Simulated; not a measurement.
# TiO2: geometry relaxation (part 1 of 2)

The run: geometry relaxation of TiO2 (6 atoms in the cell). Method and program: DFT PBE, scalar-relativistic, plane waves, PAW, no spin polarisation.

The structure was made by swapping elements on the sites of another compound; it need not be a known phase. It belongs to a series of runs on one base structure; here: Zr -> Ti on all its sites, cell and atoms relaxed.

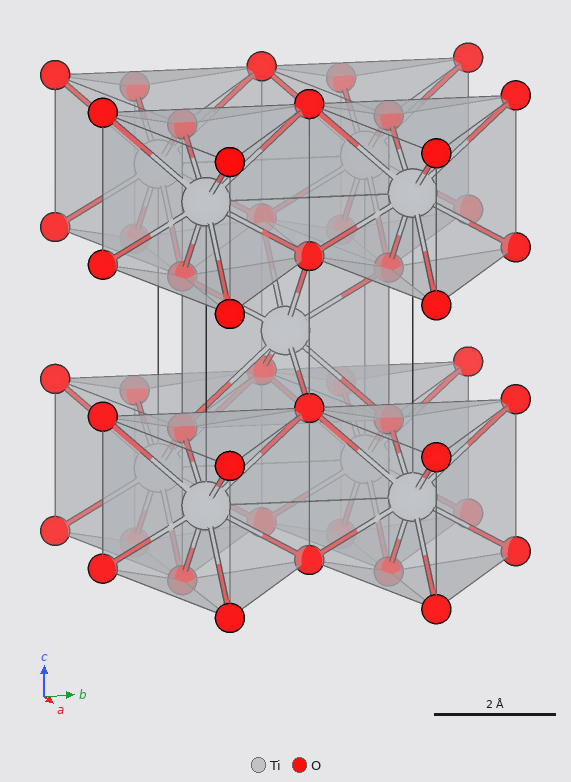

**Figure 1.** The structure as given in the input (polyhedral view of the cell of the calculation, seen slightly off an axis; polyhedra are completed across the faces of the cell).

### The input
```yaml
crystal:
  lattice:
    - [3.5067979574, 0.0, 0.0]
    - [0.0, 3.5067979574, 0.0]
    - [0.0, 0.0, 5.1158352807]
  atoms:
    - { symbol: Ti, position: [0.0, 0.0, 0.0] }
    - { symbol: Ti, position: [0.5, 0.5, 0.5] }
    - { symbol: O, position: [0.0, 0.5, 0.3071893799] }
    - { symbol: O, position: [0.0, 0.5, 0.8071893799] }
    - { symbol: O, position: [0.5, 0.0, 0.6928106201] }
    - { symbol: O, position: [0.5, 0.0, 0.1928106201] }
basis:
  ecutwfc: 420
kpoints:
  mp_grid: { grid: [6, 6, 4] }
hamiltonian:
  xc: pbe
scf:
  occupations: { method: gaussian, width: 0.1 }
output:
  forces: true
  stress: true
  eigenvalues: true
relax:
  adjacent_minimum: "off"
  f_tol: 0.05
  max_steps: 60
  cell: { stress_tol: 0.5 }
```

Machine: 2 threads of Intel Xeon (Sapphire Rapids), 32 GiB of memory available, shared host.

Run as:
```bash
dft run input.yaml --threads 2 --pin off --max-ram 5120MiB --backend cpu --events-out ev --progress --plain --runs-dir out
```

### The program's output
```
Engine: dft, x86_64-unknown-linux-gnu
Pseudopotentials: kind: paw
Pseudopotential: Ti, paw, valence charge 12, recommended cutoff 420 eV (normal), Ti.paw
Pseudopotential: O, paw, valence charge 6, recommended cutoff 420 eV (normal), O.paw
Functional definition: PBE
  parameter kappa = 0.804
  parameter beta = 0.06672455060314922
  exchange = pbe_x(kappa = kappa, mu = beta*pi^2/3)
  correlation = pbe_c(beta = beta)
Crystal: 6 atoms, lattice volume = 62.913 Å³
Basis set: ecut = 420 eV, 1237 PW (Γ), exchange–correlation on 48×48×72 points (8 copies of the dense FFT grid, shifted against one another)
Bands: 30, of which v1, the nominal top of the filled ones, is band 24 counted from 1 (23 counted from 0)
Symmetry: 16 space group operations
Space group: P42/nmc (ITA 137), of the structure as read, at distance tolerance 4.0e-5 Å
k-points: 30 of 144
Non-local potential: Ti, projectors of the file, l = 0: 3, l = 1: 2, l = 2: 3, l = 3: 1
Non-local potential: O, projectors of the file, l = 0: 2, l = 1: 2, l = 2: 1
PAW form: soft (Blöchl's): semilocal exchange-correlation on the pseudo side does not see the compensation charge
PAW one-centre angular grid: Ti, 590 points (default); XC on 64 Gauss nodes
PAW one-centre angular grid: O, 110 points (default); XC on 64 Gauss nodes
Initial density: superposition of atomic densities (neutral atoms: chi_scale 0, normalization atom), corrected by the library's trained network
Initial wavefunctions: pseudopotential atomic-orbital guess
Functional: x = pbe(κ = 0.804, μ = 0.2195149727645171), c = pbe(β = 0.06672455060314922)
SCF iter   1: F=—  HF=-7276.065435 eV  |F-HF|=—  |Δ(HF+E_count)|=         —  Δρ=4.27e-3  dr2=7.35e-3  ethr=1.77e-3  ⟨swp⟩=4.5  Hψ=3521  notcnv=0
preconditioner: auto → Resta (q_TF=auto, 2.608 Å⁻¹)  ε∞=9.8  [insulator: Δε(μ)=1.851 eV  Ē_g=8.929 eV  σ=0.100 eV  W_gap=1.00  n_scr=20 (ndim 8)  ℏωp=26.5 eV  f_vac=0.024  D(μ)=0.00/eV (n_scr^D=0)  ε∞_Penn≈9.8]
SCF iter   2: F=—  HF=-7276.066580 eV  |F-HF|=—  |Δ(HF+E_count)|=   1.14e-3  Δρ=3.08e-3  dr2=3.58e-3  ethr=1.53e-5  ⟨swp⟩=2.1  Hψ=1525  notcnv=0
SCF iter   3: F=—  HF=-7276.066495 eV  |F-HF|=—  |Δ(HF+E_count)|=   8.52e-5  Δρ=1.44e-3  dr2=4.81e-4  ethr=7.46e-6  ⟨swp⟩=2.0  Hψ=1175  notcnv=0
SCF iter   4: F=—  HF=-7276.066929 eV  |F-HF|=—  |Δ(HF+E_count)|=   4.34e-4  Δρ=3.33e-4  dr2=3.65e-5  ethr=1.00e-6  ⟨swp⟩=2.3  Hψ=1285  notcnv=0
SCF iter   5: F=—  HF=-7276.066685 eV  |F-HF|=—  |Δ(HF+E_count)|=   2.43e-4  Δρ=3.99e-5  dr2=8.35e-7  ethr=7.61e-8  ⟨swp⟩=2.2  Hψ=1293  notcnv=0
SCF iter   6: F=-7276.066686 eV  HF=-7276.066686 eV  |F-HF|=4.23e-8  |Δ(HF+E_count)|=   4.47e-7  Δρ=1.14e-5  dr2=7.15e-8  ethr=2.08e-10  ⟨swp⟩=7.2  Hψ=3747  notcnv=0
SCF 1 converged in 6 iterations: F = -7276.066686 eV  dr2 = 7.15e-8
  greatest PAW one-centre occupation: 0.999 electrons in one spin orbital (limit 2), on the Ti atom at site 1 (counted from 0), in its partial waves of l = 0
relax step   1: F+E_penalty+E_count = -7276.06668587 eV  Δ(F+E_penalty+E_count) = +0.000e0 eV  max|allowed force component| = 9.422e-1 eV/Å  Δτ_max = 0.0000 Å  P = -17.838 GPa  Ω = 62.913 Å³  (6 SCF iters, dr2 threshold 1.00e-7 eV, accepted)
Crystal: 6 atoms, lattice volume = 59.244 Å³
Basis set: ecut = 420 eV, 1165 PW (Γ), exchange–correlation on 48×48×72 points (8 copies of the dense FFT grid, shifted against one another)
Initial density: handed on by an earlier stage of this run
Initial wavefunctions: those handed on with the density
iter 1 solved again at ethr=1.55e-4 eV; its pass at ethr=3.10e-3 eV (dr2=7.42e-2 eV) is discarded
SCF iter   1: F=—  HF=-7276.463998 eV  |F-HF|=—  |Δ(HF+E_count)|=         —  Δρ=1.24e-2  dr2=7.44e-2  ethr=1.55e-4  ⟨swp⟩=1.0  Hψ=5253  notcnv=0
preconditioner: auto → Resta (q_TF=auto, 2.634 Å⁻¹)  ε∞=9.3  [insulator: Δε(μ)=2.160 eV  Ē_g=9.491 eV  σ=0.100 eV  W_gap=1.00  n_scr=20 (ndim 8)  ℏωp=27.3 eV  f_vac=0.012  D(μ)=0.00/eV (n_scr^D=0)  ε∞_Penn≈9.3]
SCF iter   2: F=—  HF=-7276.453212 eV  |F-HF|=—  |Δ(HF+E_count)|=   1.08e-2  Δρ=6.98e-3  dr2=3.08e-2  ethr=1.55e-4  ⟨swp⟩=2.0  Hψ=1552  notcnv=0
SCF iter   3: F=—  HF=-7276.449295 eV  |F-HF|=—  |Δ(HF+E_count)|=   3.92e-3  Δρ=2.75e-3  dr2=4.24e-3  ethr=6.42e-5  ⟨swp⟩=2.0  Hψ=1408  notcnv=0
SCF iter   4: F=—  HF=-7276.448977 eV  |F-HF|=—  |Δ(HF+E_count)|=   3.18e-4  Δρ=8.31e-4  dr2=4.31e-4  ethr=8.83e-6  ⟨swp⟩=2.5  Hψ=1377  notcnv=0
SCF iter   5: F=—  HF=-7276.448872 eV  |F-HF|=—  |Δ(HF+E_count)|=   1.04e-4  Δρ=1.99e-4  dr2=2.59e-5  ethr=8.97e-7  ⟨swp⟩=2.2  Hψ=1303  notcnv=0
SCF iter   6: F=—  HF=-7276.448900 eV  |F-HF|=—  |Δ(HF+E_count)|=   2.76e-5  Δρ=4.88e-5  dr2=1.66e-6  ethr=5.40e-8  ⟨swp⟩=2.0  Hψ=1311  notcnv=0
SCF iter   7: F=-7276.448901 eV  HF=-7276.448901 eV  |F-HF|=2.80e-9  |Δ(HF+E_count)|=   1.51e-6  Δρ=9.83e-6  dr2=5.81e-8  ethr=1.25e-9  ⟨swp⟩=5.3  Hψ=3583  notcnv=0
SCF 2 converged in 7 iterations: F = -7276.448901 eV  dr2 = 5.81e-8
relax step   2: F+E_penalty+E_count = -7276.44890127 eV  Δ(F+E_penalty+E_count) = -3.822e-1 eV  max|allowed force component| = 7.020e-1 eV/Å  Δτ_max = 0.0252 Å  P = -4.752 GPa  Ω = 59.244 Å³  energy of the carried Pulay correction = +1.864e-2 eV  (7 SCF iters, dr2 threshold 6.00e-7 eV, accepted)
Crystal: 6 atoms, lattice volume = 57.996 Å³
Basis set: ecut = 420 eV, 1121 PW (Γ), exchange–correlation on 48×48×72 points (8 copies of the dense FFT grid, shifted against one another)
iter 1 solved again at ethr=7.26e-5 eV; its pass at ethr=3.10e-3 eV (dr2=3.48e-2 eV) is discarded
SCF iter   1: F=—  HF=-7276.601369 eV  |F-HF|=—  |Δ(HF+E_count)|=         —  Δρ=9.20e-3  dr2=3.65e-2  ethr=7.26e-5  ⟨swp⟩=1.2  Hψ=4859  notcnv=0
preconditioner: auto → Resta (q_TF=auto, 2.644 Å⁻¹)  ε∞=9.0  [insulator: Δε(μ)=2.304 eV  Ē_g=9.735 eV  σ=0.100 eV  W_gap=1.00  n_scr=20 (ndim 8)  ℏωp=27.6 eV  f_vac=0.012  D(μ)=0.00/eV (n_scr^D=0)  ε∞_Penn≈9.0]
SCF iter   2: F=—  HF=-7276.595056 eV  |F-HF|=—  |Δ(HF+E_count)|=   6.31e-3  Δρ=5.05e-3  dr2=1.32e-2  ethr=7.26e-5  ⟨swp⟩=2.5  Hψ=1379  notcnv=0
SCF iter   3: F=—  HF=-7276.594750 eV  |F-HF|=—  |Δ(HF+E_count)|=   3.06e-4  Δρ=4.60e-3  dr2=1.13e-2  ethr=2.74e-5  ⟨swp⟩=2.0  Hψ=1452  notcnv=0
SCF iter   4: F=—  HF=-7276.592846 eV  |F-HF|=—  |Δ(HF+E_count)|=   1.90e-3  Δρ=7.56e-4  dr2=1.99e-4  ethr=2.36e-5  ⟨swp⟩=2.0  Hψ=1220  notcnv=0
SCF iter   5: F=—  HF=-7276.592671 eV  |F-HF|=—  |Δ(HF+E_count)|=   1.75e-4  Δρ=1.51e-4  dr2=7.24e-6  ethr=4.14e-7  ⟨swp⟩=2.5  Hψ=1552  notcnv=0
SCF iter   6: F=-7276.592680 eV  HF=-7276.592680 eV  |F-HF|=2.75e-7  |Δ(HF+E_count)|=   8.43e-6  Δρ=3.00e-5  dr2=4.17e-7  ethr=1.25e-9  ⟨swp⟩=3.4  Hψ=3723  notcnv=0
SCF 3 converged in 6 iterations: F = -7276.592680 eV  dr2 = 4.17e-7
relax step   3: F+E_penalty+E_count = -7276.59267980 eV  Δ(F+E_penalty+E_count) = -1.438e-1 eV  max|allowed force component| = 2.714e-1 eV/Å  Δτ_max = 0.0630 Å  P = +4.342 GPa  Ω = 57.996 Å³  energy of the carried Pulay correction = +2.523e-2 eV  (6 SCF iters, dr2 threshold 6.00e-7 eV, accepted)
Crystal: 6 atoms, lattice volume = 58.958 Å³
Basis set: ecut = 420 eV, 1161 PW (Γ), exchange–correlation on 48×48×72 points (8 copies of the dense FFT grid, shifted against one another)
iter 1 solved again at ethr=5.81e-5 eV; its pass at ethr=3.10e-3 eV (dr2=2.79e-2 eV) is discarded
SCF iter   1: F=—  HF=-7276.656122 eV  |F-HF|=—  |Δ(HF+E_count)|=         —  Δρ=7.12e-3  dr2=2.79e-2  ethr=5.81e-5  ⟨swp⟩=1.0  Hψ=4785  notcnv=0
preconditioner: auto → Resta (q_TF=auto, 2.636 Å⁻¹)  ε∞=8.9  [insulator: Δε(μ)=2.410 eV  Ē_g=9.730 eV  σ=0.100 eV  W_gap=1.00  n_scr=20 (ndim 8)  ℏωp=27.4 eV  f_vac=0.014  D(μ)=0.00/eV (n_scr^D=0)  ε∞_Penn≈8.9]
SCF iter   2: F=—  HF=-7276.652312 eV  |F-HF|=—  |Δ(HF+E_count)|=   3.81e-3  Δρ=4.37e-3  dr2=9.38e-3  ethr=5.80e-5  ⟨swp⟩=2.0  Hψ=1426  notcnv=0
SCF iter   3: F=—  HF=-7276.651155 eV  |F-HF|=—  |Δ(HF+E_count)|=   1.16e-3  Δρ=2.66e-3  dr2=4.17e-3  ethr=1.95e-5  ⟨swp⟩=2.0  Hψ=1206  notcnv=0
SCF iter   4: F=—  HF=-7276.650524 eV  |F-HF|=—  |Δ(HF+E_count)|=   6.31e-4  Δρ=4.17e-4  dr2=8.28e-5  ethr=8.68e-6  ⟨swp⟩=2.0  Hψ=1190  notcnv=0
SCF iter   5: F=—  HF=-7276.650200 eV  |F-HF|=—  |Δ(HF+E_count)|=   3.24e-4  Δρ=1.09e-4  dr2=7.82e-6  ethr=1.72e-7  ⟨swp⟩=2.3  Hψ=1336  notcnv=0
SCF iter   6: F=—  HF=-7276.650207 eV  |F-HF|=—  |Δ(HF+E_count)|=   6.83e-6  Δρ=3.45e-5  dr2=6.16e-7  ethr=1.63e-8  ⟨swp⟩=2.1  Hψ=1339  notcnv=0
SCF iter   7: F=-7276.650208 eV  HF=-7276.650208 eV  |F-HF|=3.39e-8  |Δ(HF+E_count)|=   8.93e-7  Δρ=6.19e-6  dr2=1.55e-8  ethr=1.25e-9  ⟨swp⟩=5.4  Hψ=3516  notcnv=0
SCF 4 converged in 7 iterations: F = -7276.650208 eV  dr2 = 1.55e-8
relax step   4: F+E_penalty+E_count = -7276.65020815 eV  Δ(F+E_penalty+E_count) = -5.753e-2 eV  max|allowed force component| = 1.160e-2 eV/Å  Δτ_max = 0.0532 Å  P = +4.818 GPa  Ω = 58.958 Å³  energy of the carried Pulay correction = +2.014e-2 eV  (7 SCF iters, dr2 threshold 6.00e-7 eV, accepted)
Crystal: 6 atoms, lattice volume = 60.697 Å³
Basis set: ecut = 420 eV, 1197 PW (Γ), exchange–correlation on 48×48×72 points (8 copies of the dense FFT grid, shifted against one another)
iter 1 solved again at ethr=4.58e-5 eV; its pass at ethr=3.10e-3 eV (dr2=2.20e-2 eV) is discarded
SCF iter   1: F=—  HF=-7276.676476 eV  |F-HF|=—  |Δ(HF+E_count)|=         —  Δρ=6.34e-3  dr2=2.24e-2  ethr=4.58e-5  ⟨swp⟩=1.1  Hψ=4832  notcnv=0
preconditioner: auto → Resta (q_TF=auto, 2.624 Å⁻¹)  ε∞=8.9  [insulator: Δε(μ)=2.471 eV  Ē_g=9.620 eV  σ=0.100 eV  W_gap=1.00  n_scr=20 (ndim 8)  ℏωp=27.0 eV  f_vac=0.014  D(μ)=0.00/eV (n_scr^D=0)  ε∞_Penn≈8.9]
SCF iter   2: F=—  HF=-7276.673798 eV  |F-HF|=—  |Δ(HF+E_count)|=   2.68e-3  Δρ=3.70e-3  dr2=7.32e-3  ethr=4.58e-5  ⟨swp⟩=2.0  Hψ=1270  notcnv=0
SCF iter   3: F=—  HF=-7276.672914 eV  |F-HF|=—  |Δ(HF+E_count)|=   8.84e-4  Δρ=1.89e-3  dr2=2.07e-3  ethr=1.53e-5  ⟨swp⟩=2.0  Hψ=1169  notcnv=0
SCF iter   4: F=—  HF=-7276.672739 eV  |F-HF|=—  |Δ(HF+E_count)|=   1.75e-4  Δρ=5.22e-4  dr2=2.01e-4  ethr=4.32e-6  ⟨swp⟩=2.1  Hψ=1362  notcnv=0
SCF iter   5: F=—  HF=-7276.672708 eV  |F-HF|=—  |Δ(HF+E_count)|=   3.17e-5  Δρ=1.05e-4  dr2=8.97e-6  ethr=4.20e-7  ⟨swp⟩=2.0  Hψ=1220  notcnv=0
SCF iter   6: F=-7276.672716 eV  HF=-7276.672716 eV  |F-HF|=3.50e-7  |Δ(HF+E_count)|=   8.51e-6  Δρ=2.33e-5  dr2=3.69e-7  ethr=1.25e-9  ⟨swp⟩=3.7  Hψ=3705  notcnv=0
SCF 5 converged in 6 iterations: F = -7276.672716 eV  dr2 = 3.69e-7
relax step   5: F+E_penalty+E_count = -7276.67271639 eV  Δ(F+E_penalty+E_count) = -2.251e-2 eV  max|allowed force component| = 2.781e-2 eV/Å  Δτ_max = 0.0327 Å  P = +1.001 GPa  Ω = 60.697 Å³  energy of the carried Pulay correction = +1.112e-2 eV  (6 SCF iters, dr2 threshold 6.00e-7 eV, accepted)
Crystal: 6 atoms, lattice volume = 61.146 Å³
iter 1 solved again at ethr=1.94e-6 eV; its pass at ethr=3.10e-3 eV (dr2=9.30e-4 eV) is discarded
SCF iter   1: F=—  HF=-7276.671882 eV  |F-HF|=—  |Δ(HF+E_count)|=         —  Δρ=1.37e-3  dr2=9.25e-4  ethr=1.94e-6  ⟨swp⟩=2.1  Hψ=5131  notcnv=0
preconditioner: auto → none  [insulator: Δε(μ)=2.531 eV  Ē_g=9.625 eV  σ=0.100 eV  W_gap=1.00  n_scr=16 (ndim 8)  ℏωp=26.9 eV  f_vac=0.012  D(μ)=0.00/eV (n_scr^D=0)  ε∞_Penn≈8.8]
SCF iter   2: F=—  HF=-7276.672023 eV  |F-HF|=—  |Δ(HF+E_count)|=   1.41e-4  Δρ=1.64e-3  dr2=1.65e-3  ethr=1.93e-6  ⟨swp⟩=2.0  Hψ=1380  notcnv=0
SCF iter   3: F=—  HF=-7276.671747 eV  |F-HF|=—  |Δ(HF+E_count)|=   2.76e-4  Δρ=4.03e-4  dr2=5.69e-5  ethr=1.93e-6  ⟨swp⟩=2.1  Hψ=1274  notcnv=0
SCF iter   4: F=—  HF=-7276.671756 eV  |F-HF|=—  |Δ(HF+E_count)|=   9.29e-6  Δρ=9.18e-5  dr2=2.16e-6  ethr=1.18e-7  ⟨swp⟩=2.2  Hψ=1332  notcnv=0
SCF iter   5: F=-7276.671758 eV  HF=-7276.671758 eV  |F-HF|=4.18e-8  |Δ(HF+E_count)|=   1.69e-6  Δρ=1.36e-5  dr2=5.28e-8  ethr=1.25e-9  ⟨swp⟩=5.1  Hψ=3579  notcnv=0
SCF 6 converged in 5 iterations: F = -7276.671758 eV  dr2 = 5.28e-8
relax step   6: F+E_penalty+E_count = -7276.67175789 eV  Δ(F+E_penalty+E_count) = +9.585e-4 eV  max|allowed force component| = 2.909e-2 eV/Å  Δτ_max = 0.0031 Å  P = -0.043 GPa  Ω = 61.146 Å³  energy of the carried Pulay correction = +8.837e-3 eV  (5 SCF iters, dr2 threshold 6.00e-7 eV, accepted)
Initial wavefunctions: pseudopotential atomic-orbital guess (no wavefunctions were taken with the density)
iter 1 solved again at ethr=3.89e-8 eV; its pass at ethr=3.10e-3 eV (dr2=1.87e-5 eV) is discarded
SCF iter   1: F=—  HF=-7276.671839 eV  |F-HF|=—  |Δ(HF+E_count)|=         —  Δρ=4.79e-4  dr2=1.45e-5  ethr=3.89e-8  ⟨swp⟩=3.0  Hψ=5717  notcnv=0
preconditioner: auto → none  [insulator: Δε(μ)=2.543 eV  Ē_g=9.632 eV  σ=0.100 eV  W_gap=1.00  n_scr=16 (ndim 8)  ℏωp=26.9 eV  f_vac=0.012  D(μ)=0.00/eV (n_scr^D=0)  ε∞_Penn≈8.8]
SCF iter   2: F=—  HF=-7276.671969 eV  |F-HF|=—  |Δ(HF+E_count)|=   1.29e-4  Δρ=2.33e-4  dr2=3.24e-6  ethr=3.03e-8  ⟨swp⟩=2.1  Hψ=1211  notcnv=0
SCF iter   3: F=—  HF=-7276.672018 eV  |F-HF|=—  |Δ(HF+E_count)|=   4.95e-5  Δρ=7.74e-5  dr2=3.70e-6  ethr=6.76e-9  ⟨swp⟩=2.0  Hψ=1380  notcnv=0
SCF iter   4: F=—  HF=-7276.672017 eV  |F-HF|=—  |Δ(HF+E_count)|=   6.32e-7  Δρ=1.74e-5  dr2=6.37e-8  ethr=6.76e-9  ⟨swp⟩=2.0  Hψ=1213  notcnv=0
SCF iter   5: F=-7276.672018 eV  HF=-7276.672018 eV  |F-HF|=3.15e-9  |Δ(HF+E_count)|=   1.68e-7  Δρ=3.05e-6  dr2=1.44e-9  ethr=1.25e-11  ⟨swp⟩=2.7  Hψ=3166  notcnv=0
SCF 7 converged in 5 iterations: F = -7276.672018 eV  dr2 = 1.44e-9
relax step   7: F+E_penalty+E_count = -7276.67201765 eV  Δ(F+E_penalty+E_count) = -2.598e-4 eV  max|allowed force component| = 3.046e-2 eV/Å  Δτ_max = 0.0000 Å  P = -0.115 GPa  Ω = 61.146 Å³  stress off target by 1.87e-1 GPa  SCF on the basis re-selected at this cell (its energy is not comparable with the rows above)  (5 SCF iters)
```

Cost: the PBE cell relaxation behind this (6 atoms in its input) needed 16 s (wall time) on 2 threads of Intel Xeon Platinum 8488C (Sapphire Rapids). The machine was shared with other jobs. The program was a development build.
